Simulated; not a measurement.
**BeMgH2+ (doublet): correlated methods under varied settings**

What do other methods and options give for BeMgH2+ (doublet) at this geometry, and how long do they take?

Method: the settings change from run to run; program: unnamed code, Gaussian basis.

23 further runs of the same task are left out: 3 for a known fault of the program, 9 that didn't finish, 11 set aside as unsound or not needed. Runs told in other sessions of the task aren't counted.

**1. The system**

The geometry is a PBE0/def2-TZVP stationary point (not a proven minimum) of the parent state, kept for this charge and spin.

4 atoms, charge 1, spin multiplicity 2.

Atoms are counted from 1 here; the program's logs count them from 0.

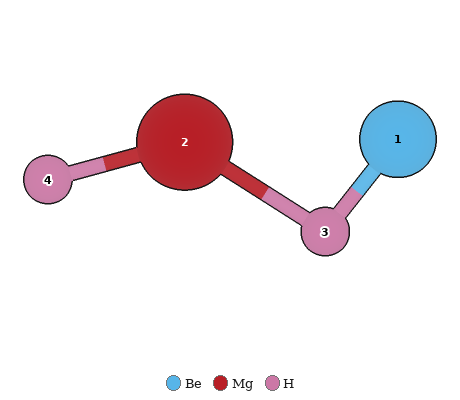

The structure; beryllium blue, magnesium red, hydrogen pink; atoms are numbered from 1 in the order of the file.

Geometry (Å):

```
atom    x (Å)     y (Å)     z (Å)
 Be1  0.00000  -0.06401   1.91419
 Mg2  0.00000  -0.03677  -0.65689
  H3  0.00000   1.04907   1.03175
  H4  0.00000   0.40986  -2.30705
```

**2. NEVPT2(3,3)/def2-mTZVP**

in.yaml

```yaml
crystal:
  periodic: [false, false, false]
  atoms:
    - {symbol: Be, position_ang: [0.000000, -0.064014, 1.914191]}
    - {symbol: Mg, position_ang: [0.000000, -0.036767, -0.656886]}
    - {symbol: H, position_ang: [0.000000, 1.049072, 1.031751]}
    - {symbol: H, position_ang: [0.000000, 0.409865, -2.307047]}
basis:
  gaussian: {orbitals: def2-mTZVP}
total_charge: 1
magnetization: {spin_polarized: false, initial_magnetization: 1}
correlation: {method: sc_nevpt2, electrons: valence, active_space: {window: {electrons: 3, orbitals: 3}}}
scf: {lower_state_search: full}
output: {forces: true}
```

Command:

```sh
> dft run in.yaml --threads 1 --pin off --events-out ev --progress --plain --max-ram 2393MiB
```

What it wrote:

```text
Functional definition: HF
  name "HF"
  cite "Fock, Z. Phys. 61, 126 (1930) doi:10.1007/BF01340294"
  parent pbe
  exchange = exact_x
  correlation = 0
366 factors; integrals over basis functions are off by at most 2.4e-4 eV
mean field evaluation 1: about -5851.0845 eV, gradient 8.0e0 eV
mean field evaluation 2: about -5851.0872 eV, gradient 8.0e0 eV
mean field evaluation 4: about -5852.0888 eV, gradient 7.1e-1 eV
mean field evaluation 8: about -5852.0988 eV, gradient 5.8e-4 eV
mean field -5852.09878401 eV, -215.0606636174 hartree, gradient 5.4e-6 eV, S^2 0.750000; 0 other end points of the search recorded, 0 dependent functions left out
reference -5852.09878401 eV, -215.0606636174 hartree; 9, 8 occupied and 22, 23 virtual orbitals, 366 factors
state -5852.67160113 eV, -215.0817142584 hartree
state -5852.67160113 eV, -215.0817142584 hartree; corrected -5855.51882060 eV, -215.1863476440 hartree
the calculation of the forces begins
Total energy: -5855.51882060 eV, -215.1863476440 hartree
Atom 0 at     0.000000    -0.064014     1.914191 Å, force    -0.000000     0.208584     0.676901 eV/Å
Atom 1 at     0.000000    -0.036767    -0.656886 Å, force    -0.000000     0.389765    -0.740526 eV/Å
Atom 2 at     0.000000     1.049072     1.031751 Å, force     0.000000    -0.444601     0.045763 eV/Å
Atom 3 at     0.000000     0.409865    -2.307047 Å, force    -0.000000    -0.153748     0.017862 eV/Å
Dipole moment:     0.000000    -0.141022     1.025594 e Å
```

It took 0.39 s on 1 thread of Arm Neoverse V2, shared host.

From the report: 9 determinants; active occupations 1.94, 1.00, 0.06.

**3. CASSCF(5,5)/STO-3G**

in.yaml

```yaml
crystal:
  periodic: [false, false, false]
  atoms:
    - {symbol: Be, position_ang: [0.000000, -0.064014, 1.914191]}
    - {symbol: Mg, position_ang: [0.000000, -0.036767, -0.656886]}
    - {symbol: H, position_ang: [0.000000, 1.049072, 1.031751]}
    - {symbol: H, position_ang: [0.000000, 0.409865, -2.307047]}
basis:
  gaussian: {orbitals: STO-3G}
total_charge: 1
magnetization: {spin_polarized: false, initial_magnetization: 1}
hamiltonian: {pseudopotentials: {relativity: scalar}}
correlation: {active_space: {window: {electrons: 5, orbitals: 5}, states: [{multiplicity: 2, weights: [1, 1, 1]}, {multiplicity: 4, weights: [1]}], root: 0}}
```

The command is unchanged.

What it wrote:

```text
Functional definition: HF
  name "HF"
  cite "Fock, Z. Phys. 61, 126 (1930) doi:10.1007/BF01340294"
  parent pbe
  exchange = exact_x
  correlation = 0
251 factors; integrals over basis functions are off by at most 5.6e-8 eV
mean field evaluation 1: about -5786.2928 eV, gradient 1.1e1 eV
mean field evaluation 2: about -5786.2976 eV, gradient 1.1e1 eV
mean field evaluation 4: about -5787.6551 eV, gradient 9.0e-1 eV
mean field evaluation 8: about -5787.6732 eV, gradient 7.3e-3 eV
mean field -5787.67321725 eV, -212.6930677083 hartree, gradient 1.9e-6 eV, S^2 0.750000; 0 other end points of the search recorded, 0 dependent functions left out
reference -5787.67321725 eV, -212.6930677083 hartree; 9, 8 occupied and 7, 8 virtual orbitals, 251 factors
state -5787.69178434 eV, -212.6937500359 hartree
state -5785.20382358 eV, -212.6023191645 hartree
state -5785.03098256 eV, -212.5959673741 hartree
state -5783.12978246 eV, -212.5260995591 hartree
Total energy: -5787.69178434 eV, -212.6937500359 hartree
Relativity: scalar
```

It took 0.15 s on 1 thread of Arm Neoverse V2, shared host.

From the report: 100 determinants; active occupations (of the averaged states) 1.98, 1.75, 0.51, 0.50, 0.25.

**4. NEVPT2(5,4)/cc-pVDZ**

in.yaml

```yaml
crystal:
  periodic: [false, false, false]
  atoms:
    - {symbol: Be, position_ang: [0.000000, -0.064014, 1.914191]}
    - {symbol: Mg, position_ang: [0.000000, -0.036767, -0.656886]}
    - {symbol: H, position_ang: [0.000000, 1.049072, 1.031751]}
    - {symbol: H, position_ang: [0.000000, 0.409865, -2.307047]}
basis:
  gaussian: {orbitals: cc-pVDZ}
total_charge: 1
magnetization: {spin_polarized: false, initial_magnetization: 1}
correlation: {method: sc_nevpt2, electrons: outside_noble_gas, active_space: {window: {electrons: 5, orbitals: 4}, states: [{multiplicity: 2, weights: [0.5, 0.5, 0.5, 1]}], root: 3}}
```

The command is unchanged.

What it wrote (excerpt; [...] marks lines left out):

```text
Functional definition: HF
  name "HF"
  cite "Fock, Z. Phys. 61, 126 (1930) doi:10.1007/BF01340294"
  parent pbe
[...]
769 factors; integrals over basis functions are off by at most 1.7e-7 eV
[...]
mean field -5852.50450895 eV, -215.0755737340 hartree, gradient 2.5e-6 eV, S^2 0.750000; 0 other end points of the search recorded, 0 dependent functions left out
reference -5852.50450895 eV, -215.0755737340 hartree; 9, 8 occupied and 33, 34 virtual orbitals, 769 factors
state -5851.94695294 eV, -215.0550839286 hartree
state -5849.78425285 eV, -214.9756061661 hartree
state -5848.90589508 eV, -214.9433271132 hartree
state -5848.49649986 eV, -214.9282821164 hartree
state -5851.94695294 eV, -215.0550839286 hartree; corrected -5853.55257755 eV, -215.1140895447 hartree
state -5849.78425285 eV, -214.9756061661 hartree; corrected -5851.69518676 eV, -215.0458316919 hartree
state -5848.90589508 eV, -214.9433271132 hartree; corrected -5850.28672889 eV, -214.9940718199 hartree
state -5848.49649986 eV, -214.9282821164 hartree; corrected -5849.77593258 eV, -214.9753004016 hartree
Total energy: -5849.77593258 eV, -214.9753004016 hartree
```

Run time: 0.81 s. Hardware: 1 thread of Arm Neoverse V2, shared host.

From the report: 24 determinants; active occupations (of the averaged states) 1.99, 1.42, 0.97, 0.62.

**5. BCCD(T) on ROHF/6-31G**

in.yaml

```yaml
crystal:
  periodic: [false, false, false]
  atoms:
    - {symbol: Be, position_ang: [0.000000, -0.064014, 1.914191]}
    - {symbol: Mg, position_ang: [0.000000, -0.036767, -0.656886]}
    - {symbol: H, position_ang: [0.000000, 1.049072, 1.031751]}
    - {symbol: H, position_ang: [0.000000, 0.409865, -2.307047]}
basis:
  gaussian: {orbitals: 6-31G}
total_charge: 1
magnetization: {spin_polarized: false, initial_magnetization: 1}
correlation: {method: bccd_t, electrons: outside_noble_gas}
accuracy: high
```

The command is unchanged.

What it wrote (excerpt; [...] marks lines left out):

```text
Functional definition: HF
  name "HF"
  cite "Fock, Z. Phys. 61, 126 (1930) doi:10.1007/BF01340294"
  parent pbe
[...]
600 factors; integrals over basis functions are off by at most 3.1e-9 eV
[...]
mean field -5851.69149024 eV, -215.0456958472 hartree, gradient 2.7e-8 eV, S^2 0.750000; 2 other end points of the search recorded, 0 dependent functions left out
determinant -5851.69149024 eV, -215.0456958472 hartree, with singles and doubles -5853.04725766 eV, -215.0955193809 hartree
determinant -5849.84306646 eV, -214.9777675263 hartree, with singles and doubles -5851.37162676 eV, -215.0339410814 hartree
determinant -5849.09878061 eV, -214.9504155260 hartree, with singles and doubles -5850.67560298 eV, -215.0083626790 hartree
6 core orbitals not correlated: weight in the atoms' cores, before any rotation towards them, 1.000 or more for the frozen orbitals, at most 0.000 for the correlated occupied ones
reference -5851.69149024 eV, -215.0456958472 hartree; 3, 2 occupied and 17, 18 virtual orbitals, 600 factors
second order -0.89571799 eV of doubles, -0.00665885 eV of singles
cycle   1  -1.35715891 eV  change   -2.7e-2 eV  update   1.8e-2
[...]
cycle  31  -1.36568671 eV  change   5.6e-11 eV  update  4.7e-10
perturbative correction -0.01628305 eV, -0.0005983910 hartree
Total energy: -5853.07345999 eV, -215.0964822990 hartree
```

Wall time 0.81 s (1 thread of Arm Neoverse V2, shared host).

From the report: correlation -1.3820 eV; largest double amplitude 0.05.

**6. NEVPT4(SD)(3,6)/6-31G**

in.yaml: that of step 5 with these lines changed.

```diff
@@ -8,6 +8,5 @@
 basis:
-  gaussian: {orbitals: 6-31G}
+  gaussian: {orbitals: 6-31G, point_charges: [{charge: 0.50, position_ang: [3.955, -0.402, 0.600]}]}
 total_charge: 1
 magnetization: {spin_polarized: false, initial_magnetization: 1}
-correlation: {method: bccd_t, electrons: outside_noble_gas}
-accuracy: high
+correlation: {method: fic_nevpt4_sd, electrons: outside_noble_gas, active_space: {window: {electrons: 3, orbitals: 6}}}
```

Launched as before.

What it wrote:

```text
Functional definition: HF
  name "HF"
  cite "Fock, Z. Phys. 61, 126 (1930) doi:10.1007/BF01340294"
  parent pbe
  exchange = exact_x
  correlation = 0
321 factors; integrals over basis functions are off by at most 2.2e-4 eV
mean field evaluation 1: about -5848.9061 eV, gradient 7.3e0 eV
mean field evaluation 2: about -5848.9292 eV, gradient 7.3e0 eV
mean field evaluation 4: about -5849.8789 eV, gradient 6.7e-1 eV
mean field evaluation 8: about -5849.8889 eV, gradient 3.8e-4 eV
mean field -5849.88893154 eV, -214.9794530370 hartree, gradient 2.8e-6 eV, S^2 0.750000; 0 other end points of the search recorded, 0 dependent functions left out
reference -5849.88893154 eV, -214.9794530370 hartree; 9, 8 occupied and 17, 18 virtual orbitals, 321 factors
state -5850.53322002 eV, -215.0031302019 hartree
state -5850.53322002 eV, -215.0031302019 hartree; corrected -5851.23733358 eV, -215.0290058981 hartree
Total energy: -5851.23733358 eV, -215.0290058981 hartree
```

Wall time 0.84 s (1 thread of Arm Neoverse V2, shared host).

From the report: 90 determinants; active occupations 1.94, 1.00, 0.05, 0.00, 0.00, 0.00.

**7. CCSD(T) on ROHF/6-31G**

in.yaml

```yaml
crystal:
  periodic: [false, false, false]
  atoms:
    - {symbol: Be, position_ang: [0.000000, -0.064014, 1.914191]}
    - {symbol: Mg, position_ang: [0.000000, -0.036767, -0.656886]}
    - {symbol: H, position_ang: [0.000000, 1.049072, 1.031751]}
    - {symbol: H, position_ang: [0.000000, 0.409865, -2.307047]}
basis:
  gaussian: {orbitals: 6-31G}
total_charge: 1
magnetization: {spin_polarized: false, initial_magnetization: 1}
correlation: {method: ccsd_t, electrons: outside_noble_gas}
scf: {lower_state_search: full}
output: {forces: true}
```

Launched as before.

What it wrote (excerpt; [...] marks lines left out):

```text
Functional definition: HF
  name "HF"
  cite "Fock, Z. Phys. 61, 126 (1930) doi:10.1007/BF01340294"
  parent pbe
[...]
321 factors; integrals over basis functions are off by at most 2.2e-4 eV
[...]
mean field -5851.69136844 eV, -215.0456913714 hartree, gradient 1.7e-6 eV, S^2 0.750000; 2 other end points of the search recorded, 0 dependent functions left out
determinant -5851.69136844 eV, -215.0456913714 hartree, with singles and doubles -5853.04712188 eV, -215.0955143911 hartree
determinant -5849.84294379 eV, -214.9777630182 hartree, with singles and doubles -5851.37149001 eV, -215.0339360558 hartree
determinant -5849.09866358 eV, -214.9504112252 hartree, with singles and doubles -5850.67547318 eV, -215.0083579091 hartree
6 core orbitals not correlated: weight in the atoms' cores, before any rotation towards them, 1.000 or more for the frozen orbitals, at most 0.000 for the correlated occupied ones
reference -5851.69136844 eV, -215.0456913714 hartree; 3, 2 occupied and 17, 18 virtual orbitals, 321 factors
second order -0.89570231 eV of doubles, -0.00665867 eV of singles
cycle   1  -1.35268791 eV  change   -2.3e-2 eV  update   1.8e-2
[...]
cycle  15  -1.36509921 eV  change   -2.4e-8 eV  update   6.4e-7
perturbative correction -0.01648654 eV, -0.0006058693 hartree
[...]
Total energy: -5853.07295420 eV, -215.0964637113 hartree
Atom 0 at     0.000000    -0.064014     1.914191 Å, force     0.000000     0.095749     0.676261 eV/Å
Atom 1 at     0.000000    -0.036767    -0.656886 Å, force     0.000000     0.268853    -0.695360 eV/Å
Atom 2 at     0.000000     1.049072     1.031751 Å, force    -0.000000    -0.235676     0.110838 eV/Å
Atom 3 at     0.000000     0.409865    -2.307047 Å, force     0.000000    -0.128925    -0.091739 eV/Å
Dipole moment:    -0.000000    -0.140201     1.055028 e Å
```

It took 0.66 s on 1 thread of Arm Neoverse V2, shared host.

From the report: correlation -1.3816 eV; T1 0.030; largest double amplitude 0.05.

**8. The runs in one table**

Where basis and cores are those of an earlier FCI/6-31G run (-5853.0829 eV), and the records show the same count of frozen orbitals and kind of state, the miss against it is given; a blank cell means that this couldn't be shown.

```
                                                         level         correlated  functions  energy (eV)  from FCI (meV)    time
                                        NEVPT2(3,3)/def2-mTZVP            valence         31   -5855.5188                  0.39 s
CASSCF(5,5)/STO-3G (lowest root of an average, relativity set)                            16   -5787.6918                  0.15 s
            NEVPT2(5,4)/cc-pVDZ (excited root 3 of an average)  outside noble gas         42   -5849.7759                  0.81 s
                                         BCCD(T) on ROHF/6-31G  outside noble gas         26   -5853.0735             9.4  0.81 s
                 NEVPT4(SD)(3,6)/6-31G (beside a point charge)  outside noble gas         26   -5851.2373                  0.84 s
                                         CCSD(T) on ROHF/6-31G  outside noble gas         26   -5853.0730             9.9  0.66 s
```

**9. Summary of results**

```
quantity                                                                   value
    runs                                                                       6
quickest  CASSCF(5,5)/STO-3G (lowest root of an average, relativity set), 0.15 s
 slowest                   NEVPT4(SD)(3,6)/6-31G (beside a point charge), 0.84 s
```

**Reading.** Total energies in different bases, with other cores or another treatment of relativity can't be set against each other. NEVPT4(SD)(3,6)/6-31G (beside a point charge) took 6 times as long as CASSCF(5,5)/STO-3G (lowest root of an average, relativity set); the jobs differ in more than the method. Among the correlated runs with a miss given, it spans +9 to +10 meV.
